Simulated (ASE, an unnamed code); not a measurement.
# Relaxing H20C8N2O9 (C2/c) (156 atoms)

Aim: bring H20C8N2O9 (C2/c) (156 atoms) to a nearby minimum of the energy and see what moves.

Main program and level: unnamed code; Kohn-Sham DFT, r2SCAN+D3(BJ), PAW (set soft_2), plane waves.

### Step 1. Set-up

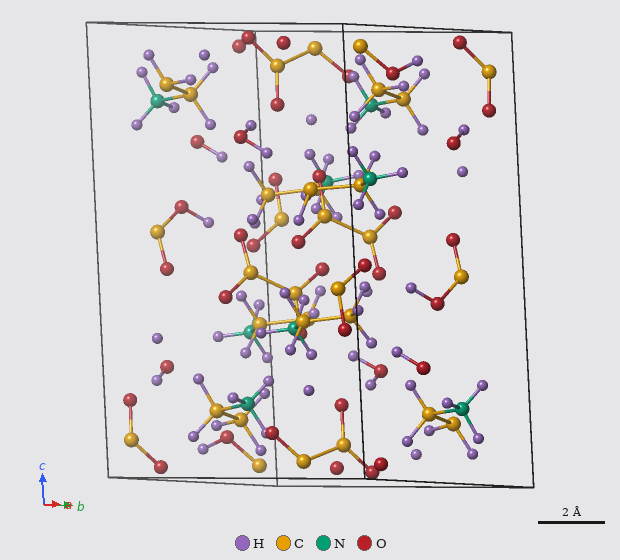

The starting structure, seen slightly off an axis (hydrogen purple, carbon orange, nitrogen teal, oxygen red). Bonds to atoms that aren't drawn are left out. Some periodic images of atoms are drawn too.

The cell holds 156 atoms: 80 H, 32 C, 8 N and 36 O. Its edges and angles: a = 18.116 Å, b = 5.678 Å, c = 14.121 Å, α = 90.0°, β = 102.1°, γ = 90.0°. It derives from H20C8N2O9 (C2/c), repeated 1×1×1. H20C8N2O9, space group C2/c, structure from the Crystallography Open Database, 1 x 1 x 1 conventional cells; every coordinate displaced by a Gaussian of 0.02 Å; bonds to H set to neutron lengths (C-H 1.089, N-H 1.015, O-H 0.983, B-H 1.19 Å) where the listed ones are shorter.

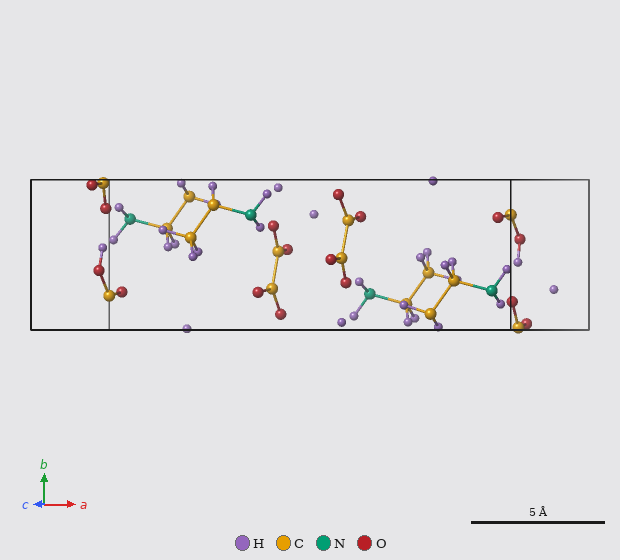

A slice 6 Å thick through the middle of the cell. Bonds to atoms that aren't drawn are left out.

Limits known from the start: The cell is under 6 Å thick along one periodic direction, so every atom has periodic images of itself close by, which move with it and show among its neighbours and in g(r).

### Step 2. Single point at the start

A single point comes first, to see the forces before anything moves.

The input, input.yaml:

```yaml
crystal:
  lattice:
    - [18.1163, 0.0, 0.0]
    - [0.0, 5.6775, 0.0]
    - [-2.95129, 0.0, 13.80884]
  atoms:
    - { symbol: H, position: [0.56247, 0.09293, 0.3211] }
    - { symbol: H, position: [0.4382, 0.09588, 0.17824] }
    - { symbol: H, position: [0.06135, 0.59933, 0.32111] }
    - { symbol: H, position: [0.93864, 0.6047, 0.17782] }
    - { symbol: H, position: [0.44041, 0.90456, 0.68245] }
    - { symbol: H, position: [0.56041, 0.89804, 0.82007] }
    - { symbol: H, position: [0.93995, 0.40374, 0.68043] }
    - { symbol: H, position: [0.05899, 0.40652, 0.82067] }
    - { symbol: H, position: [0.58387, 0.353, 0.27864] }
    - { symbol: H, position: [0.41657, 0.34551, 0.21944] }
    - { symbol: H, position: [0.08245, 0.85275, 0.27974] }
    - { symbol: H, position: [0.91938, 0.84833, 0.22123] }
    - { symbol: H, position: [0.41968, 0.65, 0.72375] }
    - { symbol: H, position: [0.58345, 0.65245, 0.78211] }
    - { symbol: H, position: [0.91623, 0.14994, 0.72179] }
    - { symbol: H, position: [0.08173, 0.14646, 0.77792] }
    - { symbol: H, position: [0.58591, 0.32098, 0.39756] }
    - { symbol: H, position: [0.41429, 0.32137, 0.10486] }
    - { symbol: H, position: [0.08505, 0.81512, 0.39519] }
    - { symbol: H, position: [0.91214, 0.81961, 0.10383] }
    - { symbol: H, position: [0.41327, 0.6826, 0.60501] }
    - { symbol: H, position: [0.58717, 0.67869, 0.89553] }
    - { symbol: H, position: [0.9146, 0.17227, 0.60555] }
    - { symbol: H, position: [0.08609, 0.18519, 0.89432] }
    - { symbol: H, position: [0.68333, 0.07799, 0.28399] }
    - { symbol: H, position: [0.31949, 0.07753, 0.21892] }
    - { symbol: H, position: [0.18353, 0.57184, 0.28526] }
    - { symbol: H, position: [0.81763, 0.57711, 0.21618] }
    - { symbol: H, position: [0.31659, 0.91748, 0.71786] }
    - { symbol: H, position: [0.68274, 0.92781, 0.78317] }
    - { symbol: H, position: [0.8168, 0.43139, 0.7167] }
    - { symbol: H, position: [0.18368, 0.42811, 0.7843] }
    [... 118 atom lines left out ...]
    - { symbol: O, position: [0.89827, 0.25565, 0.03668] }
    - { symbol: O, position: [0.10194, 0.25293, 0.46325] }
    - { symbol: O, position: [0.00123, 0.37885, 0.25038] }
    - { symbol: O, position: [0.49992, 0.88739, 0.25211] }
    - { symbol: O, position: [0.00086, 0.62345, 0.74944] }
    - { symbol: O, position: [0.50251, 0.11906, 0.75197] }
kpoints:
  mp_grid: { grid: [1, 2, 1] }
hamiltonian:
  xc: r2scan
  dispersion: d3bj
scf:
  occupations: { method: fixed }
output:
  forces: true
  stress: true
  populations: true
  dos:
    method: { smearing: { sigma: 0.15 } }
    de: 0.1
    projected: { site_lists: { C: [C], H: [H], "N": ["N"], O: [O] } }
  eigenvalues: true
```

Launch:

```
$ dft run input.yaml --threads 4 --pin off --max-ram 8192MiB --backend cpu --events-out ev --progress --plain --runs-dir out
```

Numbers of over 12 decimals in the logs are rounded to 6 here.

What it wrote:

```text
Warning: the engine holds no damping parameters fitted to this dispersion correction and functional, so the run takes those fitted to r2scan beside the three-body term, which d3bj leaves out (hamiltonian.dispersion, under Limitations)
Engine: dft, aarch64-unknown-linux-gnu
Pseudopotentials: kind: paw
Pseudopotential: H, paw, valence charge 1, recommended cutoff 500 eV (meta_gga), H.paw
Pseudopotential: C, paw, valence charge 4, recommended cutoff 500 eV (meta_gga), C.paw
Pseudopotential: N, paw, valence charge 5, recommended cutoff 500 eV (meta_gga), N.paw
Pseudopotential: O, paw, valence charge 6, recommended cutoff 500 eV (meta_gga), O.paw
[... 6 lines on functional and potentials left out ...]
Crystal: 156 atoms, lattice volume = 1420.312 Å³
Basis set: ecut = 500 eV, 36067 PW (Γ), exchange–correlation on 540×180×432 points (64 copies of the dense FFT grid, shifted against one another)
Bands: 388, of which v1, the nominal top of the filled ones, is band 232 counted from 1 (231 counted from 0)
Symmetry: 1 space group operations
Space group: P1 (ITA 1), of the structure as read, at distance tolerance 1.1e-4 Å
k-points: 2
[... 12 lines on functional and potentials left out ...]
Initial density: superposition of atomic densities (neutral atoms: chi_scale 0, normalization atom), corrected by the library's trained network
Initial wavefunctions: pseudopotential atomic-orbital guess
Functional: x = r2scan, c = r2scan; τ floored in thin density (d = 2e-4 eV/Å³)
SCF iter   1: F=—  HF=-32889.067952 eV  |F-HF|=—  |Δ(HF+E_count)|=         —  Δρ=7.97e-3  dr2=8.62e-1  dr2_τ=1.31e1  ethr=1.77e-3  ⟨swp⟩=5.0  Hψ=2731  notcnv=0  defer=303
preconditioner: auto → Resta (q_TF=auto, 2.264 Å⁻¹)  ε∞=2.3  [insulator: Δε(μ)=3.795 eV  Ē_g=18.330 eV  n_scr=268 (ndim 8)  ℏωp=21.2 eV  f_vac=0.179  ε∞_Penn≈2.3]
SCF iter   2: F=—  HF=-32887.353258 eV  |F-HF|=—  |Δ(HF+E_count)|=    1.71e0  Δρ=4.14e-3  dr2=1.02e-1  dr2_τ=3.11e-2  ethr=1.86e-4  ⟨swp⟩=2.0  Hψ=1368  notcnv=0  defer=302
SCF iter   3: F=—  HF=-32887.333344 eV  |F-HF|=—  |Δ(HF+E_count)|=   1.99e-2  Δρ=1.72e-3  dr2=2.52e-2  dr2_τ=3.09e-3  ethr=2.19e-5  ⟨swp⟩=2.0  Hψ=914  notcnv=0  defer=308
SCF iter   4: F=—  HF=-32887.336653 eV  |F-HF|=—  |Δ(HF+E_count)|=   3.31e-3  Δρ=6.20e-4  dr2=4.63e-3  dr2_τ=6.82e-4  ethr=5.42e-6  ⟨swp⟩=2.0  Hψ=914  notcnv=0  defer=308
SCF iter   5: F=—  HF=-32887.336940 eV  |F-HF|=—  |Δ(HF+E_count)|=   2.86e-4  Δρ=2.31e-4  dr2=7.05e-4  dr2_τ=1.07e-4  ethr=9.99e-7  ⟨swp⟩=2.0  Hψ=948  notcnv=0  defer=308
SCF iter   6: F=—  HF=-32887.337121 eV  |F-HF|=—  |Δ(HF+E_count)|=   1.81e-4  Δρ=7.11e-5  dr2=8.12e-5  dr2_τ=6.82e-6  ethr=1.52e-7  ⟨swp⟩=2.0  Hψ=941  notcnv=0  defer=296
SCF iter   7: F=—  HF=-32887.337868 eV  |F-HF|=—  |Δ(HF+E_count)|=   7.47e-4  Δρ=5.74e-5  dr2=4.48e-5  dr2_τ=5.20e-6  ethr=1.75e-8  ⟨swp⟩=2.0  Hψ=942  notcnv=0  defer=296
SCF iter   8: F=—  HF=-32887.337871 eV  |F-HF|=—  |Δ(HF+E_count)|=   3.25e-6  Δρ=1.15e-5  dr2=1.70e-6  dr2_τ=1.71e-7  ethr=9.67e-9  ⟨swp⟩=2.0  Hψ=941  notcnv=0  defer=296
SCF iter   9: F=—  HF=-32887.337873 eV  |F-HF|=—  |Δ(HF+E_count)|=   2.31e-6  Δρ=5.92e-6  dr2=4.73e-7  dr2_τ=6.49e-8  ethr=3.66e-10  ⟨swp⟩=2.0  Hψ=921  notcnv=0  defer=296
SCF iter  10: F=-32887.337874 eV  HF=-32887.337874 eV  |F-HF|=4.74e-8  |Δ(HF+E_count)|=   2.27e-7  Δρ=2.32e-6  dr2=6.94e-8  dr2_τ=9.63e-9  ethr=2.16e-11  ⟨swp⟩=15.0  Hψ=6035  notcnv=0
SCF 1 converged in 10 iterations: F = -32887.337874 eV  dr2 = 6.94e-8
  greatest PAW one-centre occupation: 0.885 electrons in one spin orbital (limit 2), on the O atom at site 148 (counted from 0), in its partial waves of l = 0
SCF converged after 10 iterations
Free energy (F): -32887.337874 eV
Harris-Foulkes:  -32887.337874 eV  (|F-HF|=4.74e-8)
Internal energy: -32887.337874 eV  (E = F + TS)
E sigma→0 (E₀):  -32887.337874 eV
Fermi energy:    -0.173240 eV
--- Per-component energies (eV) ---
  E_band       = -3965.808503
  E_kinetic    = 11434.957076
  E_local      = -35947.950703  (includes V_loc(G=0)·N_el)
  E_nonlocal   = 3080.353529
  E_hartree    = 13177.772794
  E_xc         = -5316.286391
  E_vxc        = -7583.509896  (∫ρ·V_xc dr)
  E_paw        = -10086.225816  (= ΣΔE_a)
  E_vpaw       = -1791.568713  (= ΣTr[D̂ρ^β])
  E_aug_tail   = -0.000197  (compensation charges beyond the density's cutoff)
  E_vtau       = 486.372803  (kinetic-family band-sum trace: ∫τ·v_τ [+ j·A + Jᵃ·Aᵃ] dr)
  E_ewald      = -9223.432525
  E_disp       = -4.346493  (pairwise vdW)
  E_core_change = -2.179149  (= ΣΔE_core)
  E_smearing   = -0.000000  (= −TS)
  E_closure    = -0.000000  (closes the sum)
  Σ components = -32887.337874   (vs F -32887.337874, Δ=0.00e0)
--- Forces (eV/Å), atoms counted from 1 ---
  atom   1  H      0.02676199     0.10626238    -0.30046163
  atom   2  H      1.20365349    -1.92179561     0.67507729
  atom   3  H     -0.00160290    -0.87022175    -0.51729251
  atom   4  H      1.45088158    -2.22139741     0.56884350
  atom   5  H     -0.01716405     0.44926518    -0.22610882
  atom   6  H     -0.19680654     0.79781689    -0.11756455
  atom   7  H      0.61385602     0.69909995     0.02523453
  atom   8  H      0.41154408    -0.38115985    -0.36168081
  atom   9  H     -0.06664434     0.64808438    -1.22247159
  atom  10  H      0.14089860     1.63459696     2.65349542
  atom  11  H      0.20205279     0.85484149    -1.48747247
  atom  12  H      0.12840347     2.03871112     2.60986417
  atom  13  H     -0.46478352     0.33567731    -0.43152540
  atom  14  H     -0.09578044    -2.54037726    -3.26734827
[...]
atom 155  O     -2.17987078    -1.28461424     1.53333173
  atom 156  O     -1.08226705     0.39402714     0.45295753
  max |Σ_I F_I| component: 1.01e-4 eV/Å
--- Stress (GPa, compression-positive) ---
       -0.105317       0.006784       0.076911
        0.006784       2.416119      -0.039841
        0.076912      -0.039840       0.297828
  P = ⅓ Tr σ = 0.8695 GPa (8.695 kbar)
--- Band table (eV) ---
  k-point 0: bands = ["-23.7363", "-23.6554", "-23.6164", "-23.6023", [... 372 levels ...], "12.8593", "12.9239", "13.0091", "13.0729", "13.1450", "13.1900", "13.1984", "13.2289", "13.2766", "13.3274", "13.4473", "13.4714"]
  k-point 1: bands = ["-23.6125", "-23.5265", "-23.5158", "-23.5134", [... 372 levels ...], "12.9716", "13.0252", "13.0563", "13.0896", "13.1272", "13.1729", "13.2169", "13.2687", "13.3654", "13.3859", "13.4234", "13.4504"]
--- Löwdin populations: 156 sites ---
  site symbol       q [e]
     0      H      0.6508
     1      H      0.6367
     2      H      0.6450
[...]
155      O      6.7135
  spilling = 0.012476 (of n_electrons = 464.000000)
```

It took 2.1 min on 4 threads of Arm Neoverse V1, shared host; peak memory 5.7 GiB.

The program notes that it cut back its work space to fit the memory limit. Further notices: dispersion damping borrowed.

The run gave:

* free energy: -32887.3379 eV
* free energy per atom: -210.8163 eV/atom
* SCF cycles: 10
* pressure: 0.8695 GPa
* r.m.s. force component: 0.9977 eV/Å
* longest force: 4.852 eV/Å
* Fermi energy: -0.1732 eV
* gap (highest filled to lowest empty level): 3.622 eV
* spilling of the projection: 0.01248

The r.m.s. force component of 1.00 eV/Å and the pressure of 0.87 GPa set the starting point.

Neighbours are counted within 1.21 Å (H-O), 1.34 Å (H-C), 1.27 Å (H-N), 1.73 Å (O-C), 1.85 Å (C-C), 1.79 Å (C-N).

Length of the force by element and coordination:

| element | coordination | atoms | mean length of the force (eV/Å) | spread | least | most |
| --- | --- | --- | --- | --- | --- | --- |
| C | all | 32 | 1.77 | 0.968 | 0.527 | 4.02 |
| C | 3 | 16 | 1.96 | 0.987 | 0.696 | 3.87 |
| C | 4 | 16 | 1.59 | 0.911 | 0.527 | 4.02 |
| H | all | 80 | 1.08 | 0.834 | 0.237 | 4.14 |
| N | all | 8 | 3.17 | 1.05 | 1.59 | 4.85 |
| O | all | 36 | 1.42 | 0.825 | 0.243 | 3.61 |
| O | 1 | 24 | 1.18 | 0.718 | 0.243 | 2.80 |
| O | 2 | 12 | 1.90 | 0.818 | 0.561 | 3.61 |

### Step 3. Relaxation

The atoms are relaxed in the fixed cell, aiming at the force tolerance of the input.

input.yaml, the sections that differ from step 2:

```yaml
output:
  forces: true
relax:
  f_tol: 0.05
  max_steps: 114
# crystal, kpoints, hamiltonian, scf: as in step 2
```

What it wrote:

```text
[...]
Crystal: 156 atoms, lattice volume = 1420.312 Å³
Basis set: ecut = 500 eV, 36067 PW (Γ), exchange–correlation on 540×180×432 points (64 copies of the dense FFT grid, shifted against one another)
Bands: 388, of which v1, the nominal top of the filled ones, is band 232 counted from 1 (231 counted from 0)
Symmetry: 1 space group operations
[...]
k-points: 2
[...]
SCF iter   1: F=—  HF=-32889.060243 eV  |F-HF|=—  |Δ(HF+E_count)|=         —  Δρ=8.01e-3  dr2=8.81e-1  dr2_τ=1.31e1  ethr=1.77e-3  ⟨swp⟩=5.0  Hψ=2467  notcnv=0  defer=302
[...]
SCF iter   3: F=—  HF=-32887.332531 eV  |F-HF|=—  |Δ(HF+E_count)|=   2.15e-2  Δρ=1.80e-3  dr2=2.58e-2  dr2_τ=2.94e-3  ethr=2.23e-5  ⟨swp⟩=2.0  Hψ=914  notcnv=0  defer=136
automatic band count: iteration 3 solves 302 bands in place of 388: the levels show a gap, and the empty bands left out lie too high to hold charge; the band table lists the bands solved (type scf.n_extra_bands for more)
SCF iter   4: F=—  HF=-32887.337414 eV  |F-HF|=—  |Δ(HF+E_count)|=   4.88e-3  Δρ=6.27e-4  dr2=4.75e-3  dr2_τ=7.05e-4  ethr=5.56e-6  ⟨swp⟩=2.0  Hψ=914  notcnv=0  defer=136
[...]
SCF iter   7: F=-32887.337842 eV  HF=-32887.337870 eV  |F-HF|=2.72e-5  |Δ(HF+E_count)|=   9.83e-5  Δρ=6.08e-5  dr2=5.07e-5  dr2_τ=5.68e-6  ethr=1.35e-8  ⟨swp⟩=5.0  Hψ=1928  notcnv=0
SCF 1 converged in 7 iterations: F = -32887.337842 eV  dr2 = 5.07e-5
[...]
relax step   1: F+E_penalty+E_count = -32887.33784236 eV  Δ(F+E_penalty+E_count) = +0.000e0 eV  max|allowed force component| = 4.622e0 eV/Å  Δτ_max = 0.0000 Å  (7 SCF iters, dr2 threshold 6.25e-5 eV, accepted)
[...]
relax step   2: F+E_penalty+E_count = -32889.64522671 eV  Δ(F+E_penalty+E_count) = -2.307e0 eV  max|allowed force component| = 2.154e0 eV/Å  Δτ_max = 0.1943 Å  (7 SCF iters, dr2 threshold 1.00e-4 eV, accepted)
[...]
relax step   3: F+E_penalty+E_count = -32890.52352621 eV  Δ(F+E_penalty+E_count) = -8.783e-1 eV  max|allowed force component| = 3.607e-1 eV/Å  Δτ_max = 0.2000 Å  (7 SCF iters, dr2 threshold 1.00e-4 eV, accepted)
[...]
relax step   4: F+E_penalty+E_count = -32890.57638206 eV  Δ(F+E_penalty+E_count) = -5.286e-2 eV  max|allowed force component| = 4.471e-2 eV/Å  Δτ_max = 0.0750 Å  (7 SCF iters, dr2 threshold 8.13e-6 eV, accepted)
[...]
relax step   5: F+E_penalty+E_count = -32890.57638335 eV  Δ(F+E_penalty+E_count) = -1.288e-6 eV  max|allowed force component| = 4.465e-2 eV/Å  Δτ_max = 0.0000 Å  (4 SCF iters, accepted)
[...]
SCF iter   2: F=-32890.576383 eV  HF=-32890.576383 eV  |F-HF|=6.25e-9  |Δ(HF+E_count)|=   5.83e-9  Δρ=7.56e-7  dr2=1.00e-8  dr2_τ=1.64e-9  ethr=8.97e-12  ⟨swp⟩=4.0  Hψ=1784  notcnv=0
SCF 6 converged in 2 iterations: F = -32890.576383 eV  dr2 = 1.00e-8
SCF converged after 2 iterations
Free energy (F): -32890.576383 eV
[...]
Internal energy: -32890.576383 eV  (E = F + TS)
E sigma→0 (E₀):  -32890.576383 eV
Fermi energy:    -0.306660 eV
[...]
--- Forces (eV/Å), atoms counted from 1 ---
  atom   1  H     -0.00398221     0.00737941     0.00245036
  atom   2  H     -0.01208579    -0.00420092     0.00106570
  atom   3  H     -0.00312126    -0.00646217    -0.00475109
  atom   4  H     -0.00445691    -0.01678383     0.00991567
  atom   5  H     -0.01367702     0.01239269     0.00390791
  atom   6  H     -0.00417737    -0.00031666    -0.00116150
  atom   7  H     -0.00052626     0.00757229    -0.00166570
  atom   8  H     -0.01160734    -0.00555400    -0.00166681
  atom   9  H      0.00770602    -0.01519188     0.01365193
  atom  10  H      0.00038365    -0.00394926    -0.01359216
  atom  11  H      0.00471788    -0.01392918     0.01267158
  atom  12  H     -0.00464647    -0.00749505    -0.00788705
  atom  13  H     -0.00406337     0.00483900    -0.01281678
  atom  14  H      0.00794501     0.01285371     0.01703298
[...]
atom 155  O      0.00159225     0.00773761     0.00461528
  atom 156  O      0.00033575     0.00373110    -0.01120917
  max |Σ_I F_I| component: 4.89e-5 eV/Å
--- Relaxed structure (5 steps of the walk, 5 accepted, 0 SCFs on fresh bases) ---
  F+E_penalty+E_count = -32890.57638335 eV   max|allowed force component| = 4.465e-2 eV/Å
  atoms:
    - { symbol: H, position: [0.557961, 0.090073, 0.316333] }
    - { symbol: H, position: [0.440045, 0.089447, 0.182689] }
    - { symbol: H, position: [0.058610, 0.593657, 0.315808] }
    - { symbol: H, position: [0.939537, 0.590499, 0.182372] }
[...]
- { symbol: O, position: [0.500857, 0.123524, 0.751302] }
```

Elapsed: 4.5 min, on 4 threads; peak memory 5.4 GiB.

The steps of the relaxation:

| step | energy less that of the first step (eV) | largest force component (eV/Å) |
| --- | --- | --- |
| 1 | 0.0000 | 4.6223 |
| 2 | -2.3074 | 2.1537 |
| 3 | -3.1857 | 0.3607 |
| 4 | -3.2385 | 0.0447 |
| 5 | -3.2385 | 0.0447 |

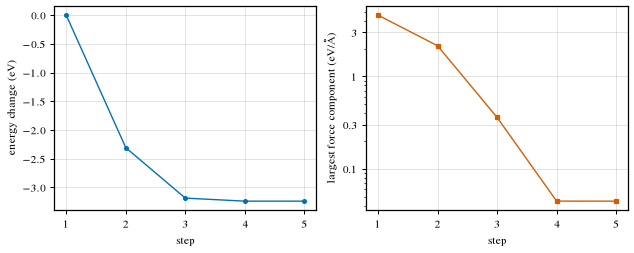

Energy and largest force along the relaxation.

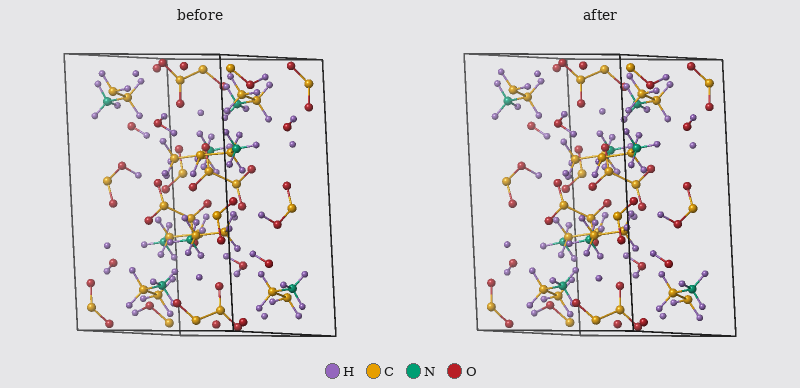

Before and after, at one scale. Bonds to atoms that aren't drawn are left out.

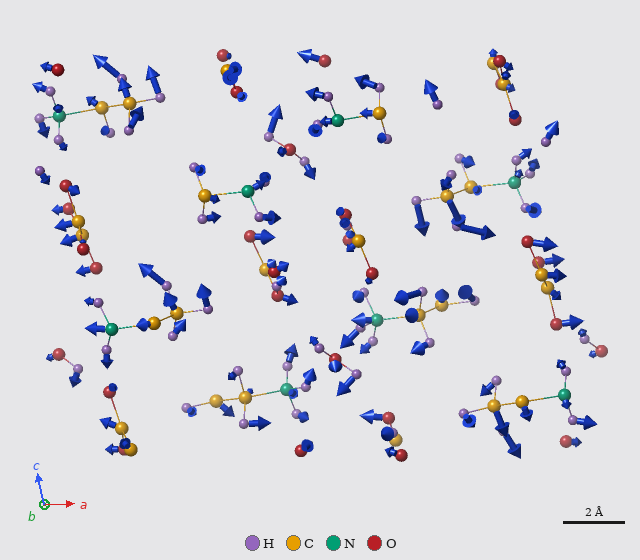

Displacements in the relaxation, exaggerated; the longest in the cell stands for 0.15 Å. Drawn is a slice 4 Å thick, seen along the normal of the ac plane. Bonds to atoms that aren't drawn are left out.

The atoms that moved most (Å):

| atom | dx | dy | dz | length |
| --- | --- | --- | --- | --- |
| H33 | -0.104 | -0.105 | -0.020 | 0.149 |
| H53 | 0.137 | 0.029 | -0.044 | 0.147 |
| H55 | 0.135 | 0.037 | -0.035 | 0.144 |
| C95 | 0.057 | 0.067 | -0.114 | 0.144 |
| H47 | 0.032 | 0.038 | -0.124 | 0.134 |
| H56 | -0.097 | -0.010 | 0.082 | 0.128 |
| H51 | -0.096 | -0.023 | 0.078 | 0.126 |
| H41 | -0.055 | -0.098 | 0.054 | 0.124 |

The relaxation changed the energy by -20.8 meV/atom, and atoms moved by 0.072 Å r.m.s., 0.15 Å at most.

[end of part 1 of 2]

[Logs are printed without paths, hosts, clocks, repeated set-up lines and the standing remarks that a program may print on its own settings, such as how far it seeks lower states.]

[Hosts, paths, dates, database ids (printed as entryN), source tags and the programs' standing remarks are cut or masked in the printed files.]
